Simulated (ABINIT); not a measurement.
# Optical-spectrum calculation of CdF$_{2}$ (part 1 of 2)

System: CdF$_{2}$ (Fm-3m, 3 atoms in the cell).
Method: Kohn-Sham DFT of a periodic cell, LDA, PseudoDojo NC SR LDA v0.4.1 standard, no spin polarisation (ABINIT 10.8.3).

The structure derives from an entry of the Crystallography Open Database.

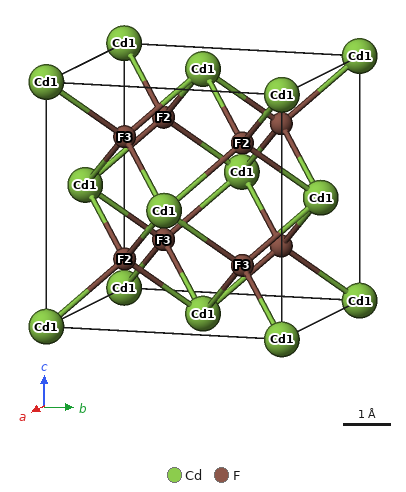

Figure 1. The input geometry (ball-and-stick view of the cell 4 times as large as that of the calculation, set on its symmetry axes, seen slightly off an axis; atoms are numbered from 1 in the order of the input). An atom can appear more than once, as a periodic image. Near neighbours in the periodic cell (some may lie outside the picture): Cd has 8 F at 2.33 Å; F has 4 Cd at 2.33 Å.

### Summary

| quantity | value |
| --- | --- |
| outcome | converged |
| space group (tolerance 0.01 Å) | Fm-3m (225) |
| electrons treated | 34 |
| free energy | −6109.1530 eV |
| Fermi energy | 2.629 eV |
| pressure | −6.43 GPa |
| largest force (length of the vector) | under 0.001 eV/Å |
| hardware | 1 thread of AMD EPYC (Zen 5), 32 GiB of memory available, shared host |
| wall time | 3.3 min |
| peak memory | 1.9 GiB |

### Remarks

Points of doubt noted for this run: cutoff too low for stress. The cell is under a tension of 6.4 GPa at this level, so it is not at its equilibrium volume.

### Input file
```
# Datasets
ndtset 3

# Pseudopotentials
pp_dirpath "./"
pseudos "Cd.upf, F.upf"

# Structure
acell 3.809891337 3.809891337 3.809891337 Angstrom
rprim
     0.0000000000     0.7071067812     0.7071067812
     0.7071067812     0.0000000000     0.7071067812
     0.7071067812     0.7071067812     0.0000000000
ntypat 2
znucl 48 9
natom 3
typat 1 2 2
xred
            0.0            0.0            0.0
            3/4            3/4            3/4
            1/4            1/4            1/4

# Plane-wave basis
ecut 46.0

# k points
ngkpt 6 6 6
nshiftk 4
shiftk
     0.5000000000     0.5000000000     0.5000000000
     0.5000000000     0.0000000000     0.0000000000
     0.0000000000     0.5000000000     0.0000000000
     0.0000000000     0.0000000000     0.5000000000
istwfk *1

# Exchange and correlation
ixc 7

# Bands and occupations
occopt 1

# SCF cycle
nstep 80
diemac 6.0

# Output
iomode 3
prteig 0
prtebands 0

# Dataset 1: ground state
nband1 17
tolvrs1 1.0e-12
prtden1 1
prtwf1 0
kptopt1 1

# Dataset 2: empty bands at fixed density
iscf2 -2
getden2 1
nband2 33
nbdbuf2 4
tolwfr2 1.0e-12
nstep2 120
prtden2 0
kptopt2 1

# Dataset 3: wave functions and velocity matrix elements in the full zone
optdriver3 8
wfk_task3 "wfk_optics_fullbz"
getwfk3 2
nband3 29
kptopt3 1
prtevk3 1
inclvkb3 2
```

### File optic.abi
```
&FILES
 ddkfile_1 = 'runo_DS3_1_EVK.nc',
 ddkfile_2 = 'runo_DS3_2_EVK.nc',
 ddkfile_3 = 'runo_DS3_3_EVK.nc',
 wfkfile = 'runo_DS3_WFK.nc'
/
&PARAMETERS
 broadening = 0.007350,
 domega = 0.002,
 maxomega = 0.8,
 scissor = 0.000000,
 tolerance = 0.002
/
&COMPUTATIONS
 num_lin_comp = 1,
 lin_comp = 11,
 num_nonlin_comp = 0
/
```

Command:
```bash
abinit run.abi > log 2>&1
optic optic.abi > optic.log 2>&1
```

### Output
```
.Version 10.8.3 of ABINIT
 DATASET    1 : space group Fm -3 m (#225); Bravais cF (face-center cubic)
================================================================================
 Values of the parameters that define the memory need for DATASET  1.
     intxc =       0    ionmov =       0      iscf =       7    lmnmax =       6
     lnmax =       6     mgfft =      45  mpssoang =       3    mqgrid =    3001
     natom =       3  nloc_mem =       1    nspden =       1   nspinor =       1
    nsppol =       1      nsym =      48    n1xccc =    2501    ntypat =       2
    occopt =       1   xclevel =       1
       mpw =        3955          nfft =       91125          nkpt =          28
================================================================================
================================================================================

 DATASET    2 : space group Fm -3 m (#225); Bravais cF (face-center cubic)
================================================================================
 Values of the parameters that define the memory need for DATASET  2.
     intxc =       0    ionmov =       0      iscf =      -2    lmnmax =       6
     lnmax =       6     mgfft =      45  mpssoang =       3    mqgrid =    3001
     natom =       3  nloc_mem =       1    nspden =       1   nspinor =       1
    nsppol =       1      nsym =      48    n1xccc =    2501    ntypat =       2
    occopt =       1   xclevel =       1
       mpw =        3955          nfft =       91125          nkpt =          28
================================================================================
================================================================================

 DATASET    3 : space group Fm -3 m (#225); Bravais cF (face-center cubic)
================================================================================
 Values of the parameters that define the memory need for DATASET  3.
     intxc =       0    ionmov =       0      iscf =       7    lmnmax =       6
     lnmax =       6     mgfft =      45  mpssoang =       3    mqgrid =    3001
     natom =       3  nloc_mem =       1    nspden =       1   nspinor =       1
    nsppol =       1      nsym =      48    n1xccc =    2501    ntypat =       2
    occopt =       1   xclevel =       1
       mpw =        3955          nfft =       91125          nkpt =          28
================================================================================
================================================================================

--------------------------------------------------------------------------------
------------- Echo of variables that govern the present computation ------------
--------------------------------------------------------------------------------
 -outvars: echo values of preprocessed input variables --------
            acell      7.1996511964E+00  7.1996511964E+00  7.1996511964E+00 Bohr
              amu      1.12411000E+02  1.89984032E+01
           diemac      6.00000000E+00
             ecut      4.60000000E+01 Hartree
           getden1          0
           getden2          1
           getden3          0
           getwfk1          0
           getwfk2          0
           getwfk3          2
             iscf1          7
             iscf2         -2
             iscf3          7
              ixc           7
           jdtset        1    2    3
         kptrlatt        6   -6    6     -6    6    6     -6   -6    6
          kptrlen      6.10910662E+01
            natom           3
            nband1         17
            nband2         33
            nband3         29
           nbdbuf1          0
           nbdbuf2          4
           nbdbuf3          0
           ndtset           3
            ngfft          45      45      45
             nkpt          28
            nstep1         80
            nstep2        120
            nstep3         80
             nsym          48
           ntypat           2
        optdriver1          0
        optdriver2          0
        optdriver3          8
           prtden1          1
           prtden2          0
           prtden3          1
        prtebands           0
           prteig           0
           prtevk1          0
           prtevk2          0
           prtevk3          1
            prtwf1          0
            prtwf2          1
            prtwf3          1
            rprim      0.0000000000E+00  7.0710678120E-01  7.0710678120E-01
                       7.0710678120E-01  0.0000000000E+00  7.0710678120E-01
                       7.0710678120E-01  7.0710678120E-01  0.0000000000E+00
           shiftk      5.00000000E-01  5.00000000E-01  5.00000000E-01
          spgroup         225
           tolvrs1     1.00000000E-12
           tolvrs2     0.00000000E+00
           tolvrs3     0.00000000E+00
           tolwfr1     0.00000000E+00
           tolwfr2     1.00000000E-12
           tolwfr3     0.00000000E+00
            typat      1  2  2
         wfk_task1          0
         wfk_task2          0
         wfk_task3          7
           xangst      0.0000000000E+00  0.0000000000E+00  0.0000000000E+00
                       4.0410000000E+00  4.0410000000E+00  4.0410000000E+00
                       1.3470000000E+00  1.3470000000E+00  1.3470000000E+00
            xcart      0.0000000000E+00  0.0000000000E+00  0.0000000000E+00
                       7.6363832749E+00  7.6363832749E+00  7.6363832749E+00
                       2.5454610916E+00  2.5454610916E+00  2.5454610916E+00
             xred      0.0000000000E+00  0.0000000000E+00  0.0000000000E+00
                       7.5000000000E-01  7.5000000000E-01  7.5000000000E-01
                       2.5000000000E-01  2.5000000000E-01  2.5000000000E-01
            znucl       48.00000    9.00000

================================================================================

 chkinp: Checking input parameters for consistency, jdtset=   1.

 chkinp: Checking input parameters for consistency, jdtset=   2.

 chkinp: Checking input parameters for consistency, jdtset=   3.

================================================================================
== DATASET  1 ==================================================================

--- !DatasetInfo
iteration_state: {dtset: 1, }
dimensions: {natom: 3, nkpt: 28, mband: 17, nsppol: 1, nspinor: 1, nspden: 1, mpw: 3955, }
cutoff_energies: {ecut:  46.0, pawecutdg:  -1.0, }
electrons: {nelect:   3.40000000E+01, charge:   0.00000000E+00, occopt:   1.00000000E+00, tsmear:   1.00000000E-02, }
meta: {optdriver: 0, ionmov: 0, optcell: 0, iscf: 7, paral_kgb: 0, }
...

 Exchange-correlation functional for the present dataset will be:
  LDA: Perdew-Wang 92 LSD fit to Ceperley-Alder data - ixc=7
  J.P.Perdew and Y.Wang, PRB 45, 13244 (1992)

 Real(R)+Recip(G) space primitive vectors, cartesian coordinates (Bohr,Bohr^-1):
 R(1)=  0.0000000  5.0909222  5.0909222  G(1)= -0.0982140  0.0982140  0.0982140
 R(2)=  5.0909222  0.0000000  5.0909222  G(2)=  0.0982140 -0.0982140  0.0982140
 R(3)=  5.0909222  5.0909222  0.0000000  G(3)=  0.0982140  0.0982140 -0.0982140
 Unit cell volume ucvol=  2.6388784E+02 bohr^3
 Angles (23,13,12)=  6.00000000E+01  6.00000000E+01  6.00000000E+01 degrees

 getcut: wavevector=  0.0000  0.0000  0.0000  ngfft=  45  45  45
         ecut(hartree)=     46.000   => boxcut(ratio)=   2.00169

--- Pseudopotential description ------------------------------------------------
- pspini: atom type   1  psp file is ./Cd.upf
  48.00000  20.00000  180309                  znucl, zion, pspdat
12 -1012 2 -1 1336                            pspcod,pspxc,lmax,lloc,mmax
     nproj     2     2     2

- pspini: atom type   2  psp file is ./F.upf
   9.00000   7.00000  201202                  znucl, zion, pspdat
12 -1012 2 -1 824                             pspcod,pspxc,lmax,lloc,mmax
     nproj     2     2     1

   1.13091446E+03                                ecore*ucvol(ha*bohr**3)
--------------------------------------------------------------------------------

================================================================================

--- !BeginCycle
iteration_state: {dtset: 1, }
solver: {iscf: 7, nstep: 80, nline: 4, wfoptalg: 0, }
tolerances: {tolvrs: 1.00E-12, }
...

     iter   Etot(hartree)      deltaE(h)  residm     vres2
 ETOT  1  -218.97097716450    -2.190E+02 6.055E+00 1.159E+04
 ETOT  2  -221.38108241784    -2.410E+00 1.593E+00 2.225E+04
 ETOT  3  -223.87481312086    -2.494E+00 1.041E+00 3.079E+03
 ETOT  4  -224.24748372618    -3.727E-01 5.883E-01 1.671E+03
 ETOT  5  -224.43770675789    -1.902E-01 3.648E-01 6.353E+02
 ETOT  6  -224.46013363516    -2.243E-02 8.587E-03 4.004E+02
 ETOT  7  -224.47610197162    -1.597E-02 3.858E-04 2.769E+02
 ETOT  8  -224.49730071221    -2.120E-02 3.698E-04 7.708E+01
 ETOT  9  -224.50555035512    -8.250E-03 8.080E-04 1.445E+01
 ETOT 10  -224.50722141402    -1.671E-03 1.144E-04 8.302E-02
 ETOT 11  -224.50723192659    -1.051E-05 4.314E-06 5.465E-04
 ETOT 12  -224.50723220940    -2.828E-07 2.138E-07 3.791E-05
 ETOT 13  -224.50723223721    -2.781E-08 3.996E-08 1.217E-05
 ETOT 14  -224.50723224250    -5.288E-09 1.077E-08 9.288E-07
 ETOT 15  -224.50723224323    -7.331E-10 2.039E-09 1.568E-08
 ETOT 16  -224.50723224335    -1.177E-10 5.684E-10 6.520E-09
 ETOT 17  -224.50723224337    -2.146E-11 1.087E-10 7.525E-10
 ETOT 18  -224.50723224338    -1.589E-11 3.010E-11 5.532E-11
 ETOT 19  -224.50723224337     1.799E-11 5.012E-12 1.802E-10
 ETOT 20  -224.50723224337    -6.509E-12 1.194E-12 3.509E-12
 ETOT 21  -224.50723224337     1.904E-12 2.194E-13 8.451E-12
 ETOT 22  -224.50723224337     7.390E-13 5.772E-14 3.005E-12
 ETOT 23  -224.50723224337     1.705E-13 1.209E-14 6.249E-13
```
